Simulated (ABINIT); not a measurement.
# A GW run on MoSe2 (P6_3/mmc) in ABINIT, with inputs changed

Aim: change inputs of a GW run on MoSe2 (P6_3/mmc) and see what moves.

Program: ABINIT 10.8.3. Level of theory: PBE and many-body steps on it, plane waves. Results are calculated unless marked as measured.

The database entry behind the starting cell has ideal inner coordinates that were not refined, so it need not match the best structure at ambient conditions.

## 1. Starting point

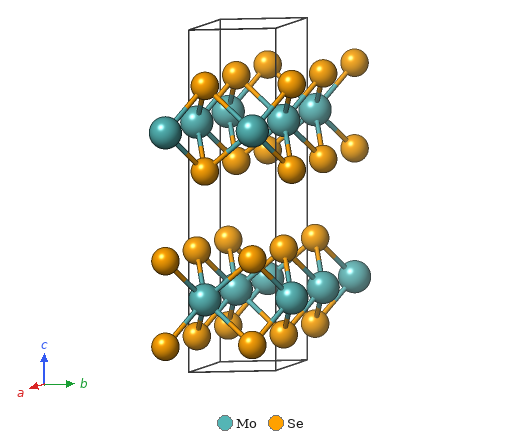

The starting structure, seen slightly off an axis (molybdenum teal, selenium orange). 3×2×1 cells are drawn.

Coordinates:

```cif
data_structure
_symmetry_space_group_name_H-M 'P6_3/mmc'
_symmetry_Int_Tables_number 194
_cell_length_a 3.2880
_cell_length_b 3.2880
_cell_length_c 12.9000
_cell_angle_alpha 90.000
_cell_angle_beta 90.000
_cell_angle_gamma 120.000
_cell_volume 120.78
loop_
_atom_site_label
_atom_site_type_symbol
_atom_site_symmetry_multiplicity
_atom_site_Wyckoff_symbol
_atom_site_fract_x
_atom_site_fract_y
_atom_site_fract_z
_atom_site_occupancy
Mo1 Mo 2 c 0.33333 0.66667 0.25000 1
Se1 Se 4 f 0.33333 0.66667 0.62500 1
```

The cell and positions come from the Crystallography Open Database and are kept as given unless a step says otherwise.

## 2. Screening, 3×3×1 mesh, 120 bands, screening to 108.8 eV

This step: ABINIT 10.8.3; RPA screening on PBE, plane waves, norm-conserving pseudopotentials.

The RPA dielectric matrix is built and inverted for each q.

The input, run.abi:

```
acell 3*1.0 Angstrom
rprim 
  3.287999999975 0.000000000006 0.000000000000
  -1.643999999993 2.847491527619 0.000000000000
  0.000000000000 0.000000000000 12.900000000000
ntypat 2
znucl 42 34
natom 6
typat 1 1 2 2 2 2
xred 
  0.333333333333 0.666666666667 0.250000000000
  0.666666666667 0.333333333333 0.750000000000
  0.333333333333 0.666666666667 0.625000000000
  0.666666666667 0.333333333333 0.125000000000
  0.333333333333 0.666666666667 0.875000000000
  0.666666666667 0.333333333333 0.375000000000
pp_dirpath "pseudos"
pseudos "Mo.upf, Se.upf"
ecut 39
ngkpt 3 3 1
nshiftk 1
shiftk 0 0 0
kptopt 1
chksymbreak 0
istwfk *1
occopt 1
irdwfk 1
optdriver 3
nband 120
ecuteps 4
inclvkb 2
awtr 1
symchi 1
indata_prefix "in"
outdata_prefix "out"
tmpdata_prefix "tmp"
```

Launch:

```sh
> OMP_NUM_THREADS=1 mpirun -n 8 abinit run.abi > log
```

The log of the run:

```text
.Version 10.8.3 of ABINIT. v10.8.2 released Aug 2026.

 Symmetries : space group P6_3/m m c (#194); Bravais hP (primitive hexag.)
[... echo of the input left out ...]
== DATASET  1 ==================================================================
-   mpi_nproc: 8, omp_nthreads: 1 (-1 if OMP is not activated)

--- !DatasetInfo
iteration_state: {dtset: 1, }
dimensions: {natom: 6, nkpt: 3, mband: 120, nsppol: 1, nspinor: 1, nspden: 1, mpw: 9531, }
cutoff_energies: {ecut:  39.0, pawecutdg:  -1.0, }
electrons: {nelect:   9.20000000E+01, charge:   0.00000000E+00, occopt:   1.00000000E+00, tsmear:   1.00000000E-02, }

 SCREENING: Calculation of the susceptibility and dielectric matrices

 Based on a program developped by R.W. Godby, V. Olevano, G. Onida, and L. Reining.
 Incorporated in ABINIT by V. Olevano, G.-M. Rignanese, and M. Torrent.
.Using double precision arithmetic ; gwpc =  8

[... cell and pseudopotentials left out ...]
--------------------------------------------------------------------------------

 ==== K-mesh for the wavefunctions ====
 Number of points in the irreducible wedge :     3
[... list of points left out ...]
 Together with 24 symmetry operations and time-reversal symmetry
 yields     9 points in the full Brillouin Zone.

 ==== Q-mesh for the screening function ====
 Number of points in the irreducible wedge :     3
[... list of points left out ...]
 Together with 24 symmetry operations and time-reversal symmetry
 yields     9 points in the full Brillouin Zone.

 setmesh: FFT mesh size selected  =    20x   20x   96
          total number of points  =        38400

 vcoul_init : cutoff-mode = AUXILIARY_FUNCTION
 q-points for optical limit:   1
     1)      0.000010    0.000020    0.000030

- screening: taking advantage of time-reversal symmetry
- Maximum band index for partially occupied states nbvw = 46
- Remaining bands to be divided among processors   nbcw = 74
- Number of bands treated by each node ~9

 Number of electrons calculated from density =   92.0000; Expected =   92.0000
 average of density, n =  0.112877
 r_s =    1.2836
 omega_plasma =   32.4085 [eV]

 calculating chi0 at frequencies [eV] :
  1    0.000000E+00    0.000000E+00
  2    0.000000E+00    3.240852E+01

--------------------------------------------------------------------------------
  q-point number  1        q = ( 0.000000, 0.000000, 0.000000) [r.l.u.]
--------------------------------------------------------------------------------
[... chi0 elements left out ...]
 For q-point:  0.000010 0.000020 0.000030
  dielectric constant =  18.6466
  dielectric constant without local fields =  20.9987

  Average fulfillment of the sum rule on Im[epsilon] for q-point    1 :     47.45  [%]
[... wings left out ...]
  q-point number  2        q = ( 0.333333, 0.000000, 0.000000) [r.l.u.]
--------------------------------------------------------------------------------
[... chi0 elements left out ...]
  Average fulfillment of the sum rule on Im[epsilon] for q-point    2 :     44.06  [%]

 [... 1 further q-points ...]
```

Run time: 21 s. Hardware: 8 MPI ranks of Arm Neoverse V1, shared host; peak memory 2.1 GiB.

Numbers from this step:

| Quantity | Value |
| --- | --- |
| ε∞ with local fields, on this mesh, along the program's q direction | 18.65 |
| the same without local fields | 21.00 |
| plasma frequency | 32.41 eV |
| plane waves in the screening matrix | 303 |

Local fields lower ε∞ by 11 %. On a Γ-centred mesh this coarse the value itself is usually too large, while a short band sum pulls it down.

## 3. Base

The self-energy is evaluated for the states that the input lists, and the levels follow from it, in one-shot runs by the linearised quasiparticle equation.

This step: G0W0 on PBE, plane waves, norm-conserving pseudopotentials.

Changes to run.abi since step 2:

```diff
@@ -27,8 +27,17 @@
 irdwfk 1
-optdriver 3
+optdriver 4
 nband 120
+gwcalctyp 0
+ecutsigx 39
+symsigma 1
+nkptgw 2
+kptgw 
+  0.0000000000 0.0000000000 0.0000000000
+  0.3333333333 0.3333333333 0.0000000000
+bdgw 
+  45 48
+  45 48
 ecuteps 4
-inclvkb 2
-awtr 1
-symchi 1
+irdscr 1
+ppmodel 1
 indata_prefix "in"
```

The log of the run:

```text
.Version 10.8.3 of ABINIT. v10.8.2 released Aug 2026.

 Symmetries : space group P6_3/m m c (#194); Bravais hP (primitive hexag.)
[... echo of the input left out ...]
== DATASET  1 ==================================================================
-   mpi_nproc: 8, omp_nthreads: 1 (-1 if OMP is not activated)

--- !DatasetInfo
iteration_state: {dtset: 1, }
dimensions: {natom: 6, nkpt: 3, mband: 120, nsppol: 1, nspinor: 1, nspden: 1, mpw: 9531, }
cutoff_energies: {ecut:  39.0, pawecutdg:  -1.0, }
electrons: {nelect:   9.20000000E+01, charge:   0.00000000E+00, occopt:   1.00000000E+00, tsmear:   1.00000000E-02, }

 SIGMA: Calculation of the GW corrections

 Based on a program developped by R.W. Godby, V. Olevano, G. Onida, and L. Reining.
 Incorporated in ABINIT by V. Olevano, G.-M. Rignanese, and M. Torrent.
.Using double precision arithmetic ; gwpc =  8

[... cell and pseudopotentials left out ...]
--------------------------------------------------------------------------------

 ==== K-mesh for the wavefunctions ====
 Number of points in the irreducible wedge :     3
[... list of points left out ...]
 Together with 24 symmetry operations and time-reversal symmetry
 yields     9 points in the full Brillouin Zone.

 ==== Q-mesh for screening function ====
 Number of points in the irreducible wedge :     3
[... list of points left out ...]
 Together with 24 symmetry operations and time-reversal symmetry
 yields     9 points in the full Brillouin Zone.

 vcoul_init : cutoff-mode = AUXILIARY_FUNCTION
 q-points for optical limit:   1
     1)      0.000010    0.000020    0.000030
 setmesh: FFT mesh size selected  =    32x   32x  144
          total number of points  =       147456

 Number of electrons calculated from density =   92.0000; Expected =   92.0000
 average of density, n =  0.112877
 r_s =    1.2836
 omega_plasma =   32.4085 [eV]

 === KS Band Gaps ===
  >>>> For spin  1
   Minimum direct gap =   1.3759 [eV], located at k-point      :   0.3333  0.3333  0.0000
   Fundamental gap    =   0.8834 [eV], Top of valence bands at :   0.0000  0.0000  0.0000
                                       Bottom of conduction at :   0.3333  0.3333  0.0000
 SIGMA fundamental parameters:
 PLASMON POLE MODEL  1
 number of plane-waves for SigmaX                 9531
 number of plane-waves for SigmaC and W            303
 number of plane-waves for wavefunctions          9531
 number of bands                                   120
 number of independent spin polarizations            1
 number of spinorial components                      1
 number of k-points in IBZ                           3
 number of q-points in IBZ                           3
 number of symmetry operations                      24
 number of k-points in BZ                            9
 number of q-points in BZ                            9
 number of frequencies for dSigma/dE                 9
 frequency step for dSigma/dE [eV]                0.25
 number of omega for Sigma on real axis              0
 max omega for Sigma on real axis  [eV]           0.00
 zcut for avoiding poles [eV]                     0.10

 EPSILON^-1 parameters (SCR file):
 dimension of the eps^-1 matrix on file            303
 dimension of the eps^-1 matrix used               303
 number of plane-waves for wavefunctions          9531
 number of bands                                   120
 number of q-points in IBZ                           3
 number of frequencies                               2
 number of real frequencies                          1
 number of imag frequencies                          1

 matrix elements of self-energy operator (all in [eV])

 Perturbative Calculation

--- !SelfEnergy_ee
iteration_state: {dtset: 1, }
kpoint     : [   0.000,    0.000,    0.000, ]
spin       : 1
KS_gap     :    2.404
QP_gap     :    2.526
Delta_QP_KS:    0.122
data: !SigmaeeData |
     Band     E0 <VxcDFT>   SigX SigC(E0)      Z dSigC/dE  Sig(E)    E-E0       E
       45   7.224 -14.273 -17.960   2.795   0.800  -0.250 -14.987  -0.714   6.511
       46   8.099 -16.731 -17.948   1.600   0.785  -0.275 -16.431   0.301   8.399
       47  10.503 -15.998 -12.335  -3.131   0.794  -0.259 -15.575   0.422  10.925
       48  10.503 -15.998 -12.335  -3.131   0.794  -0.259 -15.575   0.422  10.925

--- !SelfEnergy_ee
iteration_state: {dtset: 1, }
kpoint     : [   0.333,    0.333,    0.000, ]
spin       : 1
KS_gap     :    1.376
QP_gap     :    2.067
Delta_QP_KS:    0.692
data: !SigmaeeData |
     Band     E0 <VxcDFT>   SigX SigC(E0)      Z dSigC/dE  Sig(E)    E-E0       E
       45   7.434 -16.193 -17.607   1.878   0.782  -0.278 -15.830   0.363   7.797
       46   7.606 -16.671 -18.081   1.898   0.782  -0.279 -16.289   0.382   7.988
       47   8.982 -17.492 -12.803  -3.311   0.778  -0.285 -16.419   1.073  10.056
       48   8.982 -17.492 -12.803  -3.311   0.778  -0.285 -16.419   1.073  10.056

== END DATASET(S) ==============================================================
================================================================================

 -outvars: echo values of variables after computation  --------
           etotal      0.0000000000E+00
            nband         120
             nkpt           3
          spgroup         194
 [... the other variables as echoed above ...]

 Calculation completed.
```

The job ended after 7.8 s (8 MPI ranks; peak memory 1.7 GiB).

Numbers from this step:

```yaml
g0w0_gap_on_the_points_computed: 1.657 eV
starting_gap_on_the_mesh: 0.8833 eV
k_of_the_valence_top: 0, 0, 0
k_of_the_conduction_bottom: 0.3333, 0.3333, 0
z_at_the_valence_top: 0.785
z_at_the_conduction_bottom: 0.778
least_direct_g0w0_gap_on_the_computed_points: 2.068 eV
```

The gap on the mesh goes from 0.88 eV to 1.66 eV, a correction of +0.77 eV.

## 4. No symmetry in the self-energy

Changes to run.abi since step 3:

```diff
@@ -31,3 +31,3 @@
 ecutsigx 39
-symsigma 1
+symsigma 0
 nkptgw 2
```

The log of the run:

```text
.Version 10.8.3 of ABINIT. v10.8.2 released Aug 2026.

 Symmetries : space group P6_3/m m c (#194); Bravais hP (primitive hexag.)
[... echo of the input left out ...]
== DATASET  1 ==================================================================
-   mpi_nproc: 8, omp_nthreads: 1 (-1 if OMP is not activated)

--- !DatasetInfo
iteration_state: {dtset: 1, }
dimensions: {natom: 6, nkpt: 3, mband: 120, nsppol: 1, nspinor: 1, nspden: 1, mpw: 9531, }
cutoff_energies: {ecut:  39.0, pawecutdg:  -1.0, }
electrons: {nelect:   9.20000000E+01, charge:   0.00000000E+00, occopt:   1.00000000E+00, tsmear:   1.00000000E-02, }

 SIGMA: Calculation of the GW corrections

 Based on a program developped by R.W. Godby, V. Olevano, G. Onida, and L. Reining.
 Incorporated in ABINIT by V. Olevano, G.-M. Rignanese, and M. Torrent.
.Using double precision arithmetic ; gwpc =  8

[... cell and pseudopotentials left out ...]
--------------------------------------------------------------------------------

 ==== K-mesh for the wavefunctions ====
 Number of points in the irreducible wedge :     3
[... list of points left out ...]
 Together with 24 symmetry operations and time-reversal symmetry
 yields     9 points in the full Brillouin Zone.

 ==== Q-mesh for screening function ====
 Number of points in the irreducible wedge :     3
[... list of points left out ...]
 Together with 24 symmetry operations and time-reversal symmetry
 yields     9 points in the full Brillouin Zone.

 vcoul_init : cutoff-mode = AUXILIARY_FUNCTION
 q-points for optical limit:   1
     1)      0.000010    0.000020    0.000030
 setmesh: FFT mesh size selected  =    32x   32x  144
          total number of points  =       147456

 Number of electrons calculated from density =   92.0000; Expected =   92.0000
[...]
number of omega for Sigma on real axis              0
 max omega for Sigma on real axis  [eV]           0.00
 zcut for avoiding poles [eV]                     0.10

 EPSILON^-1 parameters (SCR file):
 dimension of the eps^-1 matrix on file            303
 dimension of the eps^-1 matrix used               303
 number of plane-waves for wavefunctions          9531
 number of bands                                   120
 number of q-points in IBZ                           3
 number of frequencies                               2
 number of real frequencies                          1
 number of imag frequencies                          1

 matrix elements of self-energy operator (all in [eV])

 Perturbative Calculation

--- !SelfEnergy_ee
iteration_state: {dtset: 1, }
kpoint     : [   0.000,    0.000,    0.000, ]
spin       : 1
KS_gap     :    2.404
QP_gap     :    2.525
Delta_QP_KS:    0.121
data: !SigmaeeData |
     Band     E0 <VxcDFT>   SigX SigC(E0)      Z dSigC/dE  Sig(E)    E-E0       E
       45   7.224 -14.273 -17.960   2.795   0.800  -0.250 -14.987  -0.714   6.511
       46   8.099 -16.731 -17.948   1.600   0.785  -0.275 -16.431   0.301   8.399
       47  10.503 -15.998 -12.335  -3.132   0.794  -0.259 -15.577   0.421  10.924
[...]
--- !SelfEnergy_ee
iteration_state: {dtset: 1, }
kpoint     : [   0.333,    0.333,    0.000, ]
spin       : 1
KS_gap     :    1.376
QP_gap     :    2.068
Delta_QP_KS:    0.692
data: !SigmaeeData |
     Band     E0 <VxcDFT>   SigX SigC(E0)      Z dSigC/dE  Sig(E)    E-E0       E
[...]
47   8.982 -17.492 -12.803  -3.310   0.778  -0.285 -16.419   1.073  10.056
       48   8.982 -17.492 -12.803  -3.311   0.778  -0.285 -16.419   1.073  10.056

== END DATASET(S) ==============================================================
================================================================================

 -outvars: echo values of variables after computation  --------
           etotal      0.0000000000E+00
            nband         120
             nkpt           3
          spgroup         194
 [... the other variables as echoed above ...]

 Calculation completed.
```

The job ended after 11 s (8 MPI ranks; peak memory 1.7 GiB; 91 s of CPU time).

This step gave:

```
G0W0 gap on the points computed              : 1.657 eV
starting gap on the mesh                     : 0.8833 eV
k of the valence top                         : 0, 0, 0
k of the conduction bottom                   : 0.3333, 0.3333, 0
Z at the valence top                         : 0.785
Z at the conduction bottom                   : 0.778
least direct G0W0 gap on the computed points : 2.068 eV
```

Against G0W0 in ABINIT (3×3×1 mesh, 120 bands, screening to 108.8 eV, Godby-Needs plasmon pole), the gap moves by +0.000 eV.

## 5. Broadening of the poles

Changes to run.abi since step 4:

```diff
@@ -31,3 +31,3 @@
 ecutsigx 39
-symsigma 0
+symsigma 1
 nkptgw 2
@@ -42,2 +42,3 @@
 ppmodel 1
+zcut 1.0 eV
 indata_prefix "in"
```

The log of the run:

```text
.Version 10.8.3 of ABINIT. v10.8.2 released Aug 2026.

 Symmetries : space group P6_3/m m c (#194); Bravais hP (primitive hexag.)
[... echo of the input left out ...]
== DATASET  1 ==================================================================
-   mpi_nproc: 8, omp_nthreads: 1 (-1 if OMP is not activated)

--- !DatasetInfo
iteration_state: {dtset: 1, }
dimensions: {natom: 6, nkpt: 3, mband: 120, nsppol: 1, nspinor: 1, nspden: 1, mpw: 9531, }
cutoff_energies: {ecut:  39.0, pawecutdg:  -1.0, }
[...]
Band     E0 <VxcDFT>   SigX SigC(E0)      Z dSigC/dE  Sig(E)    E-E0       E
[...]
47   8.982 -17.492 -12.803  -3.310   0.779  -0.284 -16.419   1.074  10.056
       48   8.982 -17.492 -12.803  -3.310   0.779  -0.284 -16.419   1.074  10.056

== END DATASET(S) ==============================================================
================================================================================

 -outvars: echo values of variables after computation  --------
           etotal      0.0000000000E+00
            nband         120
             nkpt           3
          spgroup         194
 [... the other variables as echoed above ...]

 Calculation completed.
```

Wall time 8.1 s (8 MPI ranks); peak memory 1.7 GiB.

This step gave:

* G0W0 gap on the points computed: 1.657 eV
* starting gap on the mesh: 0.8833 eV
* k of the valence top: 0, 0, 0
* k of the conduction bottom: 0.3333, 0.3333, 0
* least direct G0W0 gap on the computed points: 2.068 eV

Against G0W0 in ABINIT (3×3×1 mesh, 120 bands, screening to 108.8 eV, Godby-Needs plasmon pole), the gap moves by +0.000 eV.

(Part 1 of 2 ends here.)

[Paths, hosts, dates, memory and timing lines, banners, echoed tables and standing remarks are left out of the program output.]

[Logs are printed without paths, hosts, clocks, repeated set-up lines and the standing remarks that a program may print on its own settings, such as how far it seeks lower states.]

[Runs of the session that timed out or met a known fault of the program may be left out.]

[Hosts, paths, dates, database ids (printed as entryN), source tags and the programs' standing remarks are cut or masked in the printed files.]

[G0W0 gaps are taken among the corrected bands and points alone; a level outside them can change the order at an edge.]

[Where the unnamed code stands beside ABINIT at settings called matched, ABINIT's density can come from a denser mesh and the files from another edition; pairs whose starting gaps differed by over 0.03 eV were left out, so agreement reads better than it is.]
